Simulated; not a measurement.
**Cu3Ni: parallel and opposed starts**

A self-consistent run ends on one state, which hangs on the start. Several orders of Cu3Ni are therefore started and their energies compared.

Method: PBEsol; plane-wave spin-polarised DFT, collinear, PAW, self-consistent single point; PAW set soft_1.

## Step 1: The structure

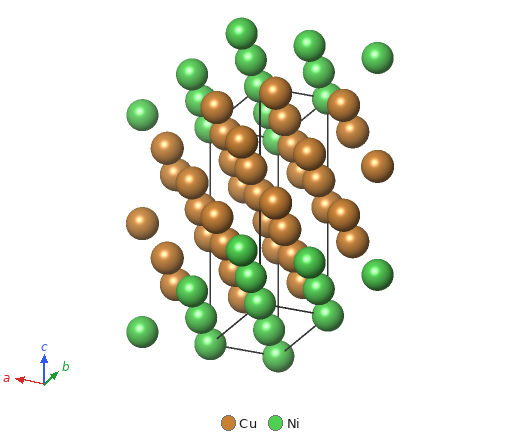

The starting structure, seen from a free direction (copper orange, nickel green). 2×2×1 cells are drawn. This picture shows the conventional cell, with its axes. Some periodic images of atoms are drawn too.

As a file:

```cif
data_structure
_symmetry_space_group_name_H-M 'P 1'
_symmetry_Int_Tables_number 1
_cell_length_a 2.4449
_cell_length_b 2.4449
_cell_length_c 8.2459
_cell_angle_alpha 90.000
_cell_angle_beta 90.000
_cell_angle_gamma 114.859
_cell_volume 44.72
loop_
_atom_site_label
_atom_site_type_symbol
_atom_site_fract_x
_atom_site_fract_y
_atom_site_fract_z
_atom_site_occupancy
Cu1 Cu 0.50000 0.50000 0.75331 1
Cu2 Cu 0.00000 0.00000 0.50000 1
Cu3 Cu 0.50000 0.50000 0.24669 1
Ni4 Ni 0.00000 0.00000 0.00000 1
```

## Step 2: Order 1, typed as ferro +

The first start has every moment pointing the same way.

File input.yaml:

```yaml
crystal:
  lattice:
    - [1.3161551, -2.06036076, 0.0]
    - [1.3161551, 2.06036076, 0.0]
    - [0.0, 0.0, 8.24586025]
  atoms:
    - { symbol: Cu, position: [0.5, 0.5, 0.75330878] }
    - { symbol: Cu, position: [0.0, 0.0, 0.5] }
    - { symbol: Cu, position: [0.5, 0.5, 0.24669122] }
    - { symbol: Ni, position: [0.0, 0.0, 0.0], spin: 1.0 }
magnetization:
  spin_polarized: true
kpoints:
  mp_grid: { grid: [18, 18, 6] }
hamiltonian:
  xc: pbesol
  pseudopotentials: { kind: paw, paw: { folder: soft_1 }, xc_functional: pbe }
scf:
  occupations: { method: fermi_dirac, width: 0.1 }
  lower_state_search: "off"
checkpoint:
  write: ground.run
  compress: false
  write_wavefunctions: false
  write_every: 100000
output:
  write_density: true
  write_potential: true
  elf: true
  volumetric_format: npy
```

Run with:

```
$ dft run input.yaml --threads 4 --pin off --max-ram 8192MiB --backend cpu --events-out ev --progress --plain --runs-dir out
```

Numbers of over 12 decimals in the logs are rounded to 6 here.

What it wrote:

```text
Engine: dft, aarch64-unknown-linux-gnu
Pseudopotentials: kind: paw
Pseudopotential: Cu, paw, valence charge 19, recommended cutoff 420 eV (normal), soft_1/Cu.paw
Pseudopotential: Ni, paw, valence charge 18, recommended cutoff 420 eV (normal), soft_1/Ni.paw
Functional definition: PBEsol
  exchange = pbesol_x
  correlation = pbesol_c
Crystal: 4 atoms, lattice volume = 44.721 Å³
Basis set: ecut = 420 eV, 881 PW (Γ)
Bands: 46, of which v1, the nominal top of the filled ones, is band 38 counted from 1 (37 counted from 0)
Symmetry: 8 space group operations
Space group: Cmmm (ITA 65), of the structure as read, at distance tolerance 3.5e-5 Å
Magnetic group: BNS 65.481 (UNI 579), of the structure as read, at distance tolerance 3.5e-5 Å
k-points: 364 of 1944
Non-local potential: Cu, projectors of the file, l = 0: 3, l = 1: 2, l = 2: 3, l = 3: 1
Non-local potential: Ni, projectors of the file, l = 0: 3, l = 1: 2, l = 2: 3, l = 3: 1
PAW form: soft (Blöchl's): semilocal exchange-correlation on the pseudo side does not see the compensation charge
PAW frozen core: Cu, regenerated for the run's functional, and the local potential with it (the file was generated under x = pbe(κ = 0.804, μ = 0.219515), c = pbe(β = 0.066725))
PAW frozen core: Ni, regenerated for the run's functional, and the local potential with it (the file was generated under x = pbe(κ = 0.804, μ = 0.219515), c = pbe(β = 0.066725))
PAW one-centre angular grid: Cu, 590 points (default); XC on 64 Gauss nodes
PAW one-centre angular grid: Ni, 590 points (default); XC on 64 Gauss nodes
Initial density: superposition of atomic densities (chi_scale 0.1, normalization cell)
Starting moments: Σ|m| = 1 μB on 1 of 4 sites
Initial wavefunctions: pseudopotential atomic-orbital guess
Functional: x = pbesol(κ = 0.804, μ = 0.123457), c = pbesol(β = 0.046)
SCF iter   1: F=—  HF=-25579.919233 eV  |F-HF|=—  |Δ(HF+E_count)|=         —  Δρ=2.66e-1 (↑2.10e-1 ↓2.66e-1)  dr2=1.02e2  dr2_m=1.67e0  M=0.050 μB ∫|m|=0.110 μB  β_m=0.30  ethr=3.10e-3  ⟨swp⟩=4.8  Hψ=104176  notcnv=0  defer=400
preconditioner: auto → Kerker (q_TF=auto, 2.974 Å⁻¹)  [metal: Δε(μ)=0.001 eV  Ē_g=10.252 eV  σ=0.100 eV  W_gap=0.00  n_scr=18 (ndim 8)  ℏωp=36.4 eV  f_vac=0.000  D(μ)=3.91/eV (n_scr^D=52)]
spin=Collinear: Kerker preconditioning applied to the charge; magnetization (m = ρ↑ − ρ↓) channel mixes plain (no charge-response kernel on spin).
SCF iter   2: F=—  HF=-25573.588733 eV  |F-HF|=—  |Δ(HF+E_count)|=    6.33e0  Δρ=1.03e-1 (↑1.03e-1 ↓9.00e-2)  dr2=7.86e0  dr2_m=3.34e-2  M=0.493 μB ∫|m|=0.579 μB  β_m=0.30  ethr=3.10e-3  ⟨swp⟩=3.8  Hψ=83108  notcnv=0  defer=1321
SCF iter   3: F=—  HF=-25572.414763 eV  |F-HF|=—  |Δ(HF+E_count)|=    1.17e0  Δρ=1.03e-1 (↑4.91e-2 ↓1.03e-1)  dr2=1.81e1  dr2_m=6.00e-1  M=0.080 μB ∫|m|=0.162 μB  β_m=0.30  ethr=3.10e-3  ⟨swp⟩=2.8  Hψ=70785  notcnv=0  defer=1378
SCF iter   4: F=—  HF=-25571.554818 eV  |F-HF|=—  |Δ(HF+E_count)|=   8.60e-1  Δρ=4.88e-2 (↑2.73e-2 ↓4.88e-2)  dr2=6.28e0  dr2_m=2.13e-1  M=0.128 μB ∫|m|=0.206 μB  β_m=0.30  ethr=3.10e-3  ⟨swp⟩=2.0  Hψ=43371  notcnv=0  defer=1451
SCF iter   5: F=—  HF=-25571.862506 eV  |F-HF|=—  |Δ(HF+E_count)|=   3.08e-1  Δρ=1.06e-1 (↑8.86e-2 ↓1.06e-1)  dr2=1.89e1  dr2_m=4.88e-2  M=0.489 μB ∫|m|=0.536 μB  β_m=1.00  ethr=3.10e-3  ⟨swp⟩=3.0  Hψ=58045  notcnv=0  defer=1466
SCF iter   6: F=—  HF=-25571.240124 eV  |F-HF|=—  |Δ(HF+E_count)|=   6.22e-1  Δρ=4.20e-2 (↑4.20e-2 ↓3.35e-2)  dr2=2.04e0  dr2_m=3.06e-2  M=0.357 μB ∫|m|=0.441 μB  β_m=0.30  ethr=3.10e-3  ⟨swp⟩=2.1  Hψ=43414  notcnv=0  defer=1334
SCF iter   7: F=—  HF=-25571.191447 eV  |F-HF|=—  |Δ(HF+E_count)|=   4.87e-2  Δρ=2.26e-2 (↑1.48e-2 ↓2.26e-2)  dr2=1.79e-1  dr2_m=7.46e-2  M=0.257 μB ∫|m|=0.346 μB  β_m=0.30  ethr=2.73e-3  ⟨swp⟩=2.0  Hψ=42288  notcnv=0  defer=1372
SCF iter   8: F=—  HF=-25571.121744 eV  |F-HF|=—  |Δ(HF+E_count)|=   6.97e-2  Δρ=3.24e-2 (↑1.03e-2 ↓3.24e-2)  dr2=7.62e-1  dr2_m=8.76e-2  M=0.195 μB ∫|m|=0.276 μB  β_m=0.30  ethr=2.39e-4  ⟨swp⟩=2.1  Hψ=50963  notcnv=0  defer=1409
SCF iter   9: F=—  HF=-25571.140136 eV  |F-HF|=—  |Δ(HF+E_count)|=   1.84e-2  Δρ=2.76e-2 (↑1.08e-2 ↓2.76e-2)  dr2=6.21e-1  dr2_m=5.53e-2  M=0.181 μB ∫|m|=0.256 μB  β_m=0.30  ethr=2.39e-4  ⟨swp⟩=1.4  Hψ=38661  notcnv=0  defer=1408
SCF iter  10: F=—  HF=-25571.157096 eV  |F-HF|=—  |Δ(HF+E_count)|=   1.70e-2  Δρ=8.20e-3 (↑8.20e-3 ↓4.70e-3)  dr2=7.53e-3  dr2_m=1.63e-2  M=0.208 μB ∫|m|=0.279 μB  β_m=0.30  ethr=2.39e-4  ⟨swp⟩=2.8  Hψ=57387  notcnv=0  defer=1408
[...]
spin-set hold released at iteration 11 (site moments contracting): the magnetisation degrees of freedom join the quasi-Newton model from the next iteration; the mixer history was flushed
[...]
SCF iter  18: F=—  HF=-25571.164033 eV  |F-HF|=—  |Δ(HF+E_count)|=   3.27e-4  Δρ=9.15e-4 (↑9.15e-4 ↓5.67e-4)  dr2=9.06e-4  dr2_m=2.32e-5  M=0.020 μB ∫|m|=0.026 μB  β_m=0.79  ethr=2.43e-7  ⟨swp⟩=2.0  Hψ=59918  notcnv=0  defer=1409
SCF iter  19: F=—  HF=-25571.164083 eV  |F-HF|=—  |Δ(HF+E_count)|=   4.97e-5  Δρ=6.91e-4 (↑6.91e-4 ↓6.37e-4)  dr2=8.93e-4  dr2_m=2.52e-6  M=0.005 μB ∫|m|=0.007 μB  β_m=0.65  ethr=2.43e-7  ⟨swp⟩=2.0  Hψ=47060  notcnv=0  defer=1406
SCF iter  20: F=—  HF=-25571.164059 eV  |F-HF|=—  |Δ(HF+E_count)|=   2.39e-5  Δρ=4.43e-4 (↑4.23e-4 ↓4.43e-4)  dr2=3.50e-4  dr2_m=2.14e-6  M=0.002 μB ∫|m|=0.003 μB  β_m=0.57  ethr=2.43e-7  ⟨swp⟩=2.0  Hψ=42979  notcnv=0  defer=1406
SCF iter  21: F=—  HF=-25571.164042 eV  |F-HF|=—  |Δ(HF+E_count)|=   1.71e-5  Δρ=1.23e-4 (↑7.74e-5 ↓1.23e-4)  dr2=2.81e-5  dr2_m=2.87e-7  M=-0.002 μB ∫|m|=0.003 μB  β_m=0.50  ethr=2.43e-7  ⟨swp⟩=1.5  Hψ=33908  notcnv=0  defer=1406
SCF iter  22: F=—  HF=-25571.164052 eV  |F-HF|=—  |Δ(HF+E_count)|=   1.07e-5  Δρ=4.70e-5 (↑4.42e-5 ↓4.70e-5)  dr2=6.20e-6  dr2_m=7.28e-9  M=-0.001 μB ∫|m|=0.001 μB  β_m=0.50  ethr=3.74e-8  ⟨swp⟩=1.0  Hψ=32085  notcnv=0  defer=1406
SCF iter  23: F=—  HF=-25571.164052 eV  |F-HF|=—  |Δ(HF+E_count)|=   2.82e-8  Δρ=1.94e-5 (↑1.79e-5 ↓1.94e-5)  dr2=1.15e-6  dr2_m=3.49e-9  M=-0.000 μB ∫|m|=0.000 μB  β_m=0.75  ethr=8.27e-9  ⟨swp⟩=1.0  Hψ=32069  notcnv=0  defer=1406
SCF iter  24: F=—  HF=-25571.164052 eV  |F-HF|=—  |Δ(HF+E_count)|=   3.70e-9  Δρ=8.69e-6 (↑8.69e-6 ↓7.35e-6)  dr2=1.88e-7  dr2_m=7.10e-10  M=0.000 μB ∫|m|=0.000 μB  β_m=0.87  ethr=1.53e-9  ⟨swp⟩=1.4  Hψ=32331  notcnv=0  defer=1406
iter 25 met the thresholds in force, and the SCF goes on: an eigenvalue changes by 0.80 meV, over its tolerance of 0.50 meV (output.eigenvalues, Limitations)
SCF iter  25: F=-25571.164052 eV  HF=-25571.164052 eV  |F-HF|=9.86e-9  |Δ(HF+E_count)|=   1.12e-8  Δρ=2.82e-6 (↑2.20e-6 ↓2.82e-6)  dr2=1.06e-8  dr2_m=7.04e-11  M=-0.000 μB ∫|m|=0.000 μB  β_m=0.80  ethr=1.33e-10  ⟨swp⟩=7.7  Hψ=96032  notcnv=0
SCF iter  26: F=-25571.164052 eV  HF=-25571.164052 eV  |F-HF|=8.51e-10  |Δ(HF+E_count)|=  7.13e-10  Δρ=7.72e-7 (↑7.72e-7 ↓7.63e-7)  dr2=7.97e-10  dr2_m=1.96e-11  M=0.000 μB ∫|m|=0.000 μB  ethr=1.42e-11  ⟨swp⟩=1.4  Hψ=73770  notcnv=0
WARN: the starting moments were not kept: the SCF closed with an absolute magnetisation of 2.1e-6 μB, where they sum to 1 μB in size (1 site). That is at most 0.1 of that sum. Measured as dr2_m measures the in/out step, that magnetisation stands 3.6e-12 eV from none, at or under the dr2_threshold of 1.0e-7 eV: it is no larger than a step whose dr2_m would equal this threshold. The system may hold no moment; this SCF  [...]
SCF 1 converged in 26 iterations: F = -25571.164052 eV  dr2 = 7.97e-10
  greatest PAW one-centre occupation: 1.001 electrons in one spin orbital (limit 2), on the Ni atom at site 3 (counted from 0), in its partial waves of l = 1
SCF converged after 26 iterations
an eigenvalue changed by more than its tolerance at an iteration that met the thresholds in force, so the SCF went on 1 time: the last check found none over its tolerance
Magnetization: 0.0000 μB (37.5000 up, 37.5000 down)
Absolute magnetization: 0.0000 μB (∫|ρ↑−ρ↓|, with the PAW one-centre terms)
Spin contamination: 0.0000 ħ² per cell (⟨S²⟩ above its minimum at these occupations)
Per-site moments (μB) at R_I (Å): [(6.206731245728416e-8, 0.999422), (-5.089714430808464e-8, 1.008506), (6.206731248315642e-8, 0.999422), (4.748676893357043e-7, 0.999422)]
Free energy (F): -25571.164052 eV
Harris-Foulkes:  -25571.164052 eV  (|F-HF|=8.51e-10)
Internal energy: -25571.092682 eV  (E = F + TS)
E sigma→0 (E₀):  -25571.128367 eV
Entropy (-TS):   -0.071370 eV (-17.843 meV/atom)
Fermi energy:    17.176629 eV
--- Per-component energies (eV) ---
  E_band       = -1346.221031
  E_kinetic    = 1129.175516
  E_local      = -16003.734507  (includes V_loc(G=0)·N_el)
  E_nonlocal   = 2556.383640
  E_hartree    = 7099.345145
  E_xc         = -319.396747
  E_vxc        = -413.998184  (∫ρ·V_xc dr)
  E_paw        = -6956.185316  (= ΣΔE_a)
  E_vpaw       = -2812.742227  (= ΣTr[D̂ρ^β])
  E_aug_tail   = 0.004389  (compensation charges beyond the density's cutoff)
  E_ewald      = -13077.500698
  E_core_change = 0.815897  (= ΣΔE_core)
  E_smearing   = -0.071370  (= −TS)
  E_closure    = 0.000000  (closes the sum)
  Σ components = -25571.164052   (vs F -25571.164052, Δ=0.00e0)
--- Band table (eV; the first three rows and the last of 728) ---
  k-point 0 ↑: bands = [... 34 lower, 15.3159, 15.4055, 16.0786, 16.2067, 16.8235, 16.8541, 21.6121, 30.1430, ... 4 higher]
  k-point 1 ↑: bands = [... 34 lower, 15.3157, 15.4625, 15.9548, 16.0810, 16.8235, 16.8453, 22.0475, 28.2746, ... 4 higher]
  k-point 2 ↑: bands = [... 34 lower, 15.3153, 15.5020, 15.5496, 16.0787, 16.8234, 16.8273, 23.1393, 26.4272, ... 4 higher]
  k-point 363 ↓: bands = [... 34 lower, 16.5026, 17.3869, 17.8277, 17.9290, 21.3396, 22.0167, 22.7190, 23.1526, ... 4 higher]
```

Elapsed: 57 s, on 4 threads of Arm Neoverse V1, shared host; peak memory 1.1 GiB; 3.5 min of CPU time.

The site moment vanishes on all atoms.

The run ends non-magnetic by the rule used here (no moment over 0.15 μB; the largest is 0.000).

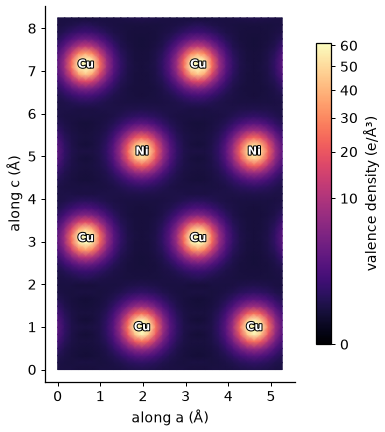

Valence density in the ac plane of the conventional cell at fractional y = 0.000, with atoms of Cu and Ni within 0.2 Å of it. It is the smooth field of the valence electrons, not physical close to the nuclei. The map starts off the cell's origin, so that atoms lie inside it. The colour scale is stretched toward low values.

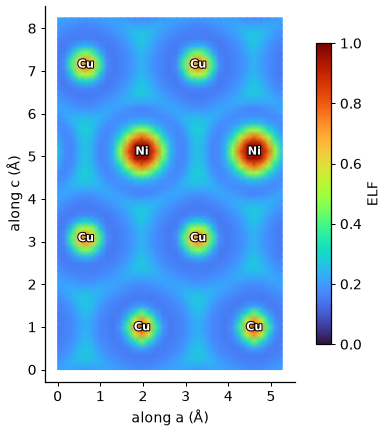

ELF in the ac plane of the conventional cell at fractional y = 0.000, with atoms of Cu and Ni within 0.2 Å of it. It is the smooth field of the valence electrons, not physical close to the nuclei. The map starts off the cell's origin, so that atoms lie inside it.

## Step 3: Run 2 (antiferro q=(1/2,1/2,0) +−)

Wavevectors q are in fractions of the reciprocal vectors of the first cell as typed.

Opposed moments come next; the k mesh has the same density, so that energies compare.

This order needs a doubled cell of 8 atoms.

input.yaml, the sections that differ from step 2:

```yaml
crystal:
  lattice:
    - [2.6323102, -4.12072152, 0.0]
    - [2.6323102, 0.0, 0.0]
    - [0.0, 0.0, 8.24586025]
  atoms:
    - { symbol: Cu, position: [0.0, 0.5, 0.75330878] }
    - { symbol: Cu, position: [0.5, 0.5, 0.75330878] }
    - { symbol: Cu, position: [0.0, 0.0, 0.5] }
    - { symbol: Cu, position: [0.5, 0.0, 0.5] }
    - { symbol: Cu, position: [0.0, 0.5, 0.24669122] }
    - { symbol: Cu, position: [0.5, 0.5, 0.24669122] }
    - { symbol: Ni, position: [0.0, 0.0, 0.0], spin: 1.0 }
    - { symbol: Ni, position: [0.5, 0.0, 0.0], spin: -1.0 }
kpoints:
  mp_grid: { grid: [9, 18, 6] }
# magnetization, hamiltonian, scf, checkpoint: as in step 2
# output: removed
```

What it wrote:

```text
[...]
Crystal: 8 atoms, lattice volume = 89.443 Å³
Basis set: ecut = 420 eV, 1763 PW (Γ)
Bands: 92, of which v1, the nominal top of the filled ones, is band 75 counted from 1 (74 counted from 0)
[... 1 set-up line as in the run before ...]
[...]
k-points: 200 of 972
[...]
Starting moments: Σ|m| = 2 μB on 2 of 8 sites
Starting magnetic order: antiferromagnet; a translation exchanges its spin sublattices: spin-degenerate at every k-point
[...]
SCF iter   1: F=—  HF=-51159.855612 eV  |F-HF|=—  |Δ(HF+E_count)|=         —  Δρ=2.40e-1 (↑2.40e-1 ↓2.40e-1)  dr2=2.03e2  dr2_m=3.23e0  M=0.000 μB ∫|m|=0.217 μB  β_m=0.30  ethr=3.10e-3  ⟨swp⟩=4.6  Hψ=55752  notcnv=0  defer=408
[...]
SCF iter  23: F=-51142.328105 eV  HF=-51142.328105 eV  |F-HF|=3.54e-9  |Δ(HF+E_count)|=  3.64e-10  Δρ=1.21e-6 (↑1.21e-6 ↓1.21e-6)  dr2=3.13e-9  dr2_m=5.85e-11  M=0.000 μB ∫|m|=0.000 μB  ethr=1.13e-12  ⟨swp⟩=1.3  Hψ=48966  notcnv=0
[...]
SCF 1 converged in 23 iterations: F = -51142.328105 eV  dr2 = 3.13e-9
[...]
SCF converged after 23 iterations
Magnetization: 0.0000 μB (75.0000 up, 75.0000 down)
Absolute magnetization: 0.0000 μB (∫|ρ↑−ρ↓|, with the PAW one-centre terms)
[...]
Per-site moments (μB) at R_I (Å): [(-2.836406284811202e-7, 0.999422), (2.8364062848112024e-7, 0.999422), (-1.0254796393122856e-7, 1.008506), (1.0254796393122856e-7, 1.008506), (-2.836406284783262e-7, 0.999422), (2.836406284783262e-7, 0.999422), (1.7259986037633653e-6, 0.999422), (-1.7259986037633653e-6, 0.999422)]
Free energy (F): -51142.328105 eV
[...]
Internal energy: -51142.185364 eV  (E = F + TS)
E sigma→0 (E₀):  -51142.256735 eV
Entropy (-TS):   -0.142741 eV (-17.843 meV/atom)
Fermi energy:    17.176632 eV
[...]
```

Wall time 53 s (4 threads); peak memory 1.8 GiB.

The site moment vanishes on all atoms.

The run ends non-magnetic by the rule used here (no moment over 0.15 μB; the largest is 0.000).

## Step 4: Results

| Quantity | Value |
| --- | --- |
| lowest state found | non-magnetic |
| starts that kept a moment | 0 of 2 |

What this shows: None of the 2 starts keeps a moment, so these runs find no magnetism at this level; orders in larger cells may still exist. The runs' energies spread over under 0.001 meV an atom.

**Limits.** Only free energies at a smearing of 0.1 eV are compared; with states at the Fermi level the differences shift at zero width. Only 1 distinct collinear end states were compared; further patterns, canted and longer-period orders are not in the ranking. The cell is a computed entry of a database, at its computed volume; whether it is the phase that this substance takes at low temperature was not checked, so the results belong to this structure alone. The program's own search for lower states was off in the run that this rests on.

[Logs and program files are shortened in this print: banners, set-up blocks, solver, clock and traceback lines can be left out without a mark of their own.]

[Logs are printed without paths, hosts, clocks, repeated set-up lines and the standing remarks that a program may print on its own settings, such as how far it seeks lower states.]

[Hosts, paths, dates, database ids (printed as entryN), source tags and the programs' standing remarks are cut or masked in the printed files.]

[Where a cell is said to come from a database of computed structures, the database is the Materials Project.]
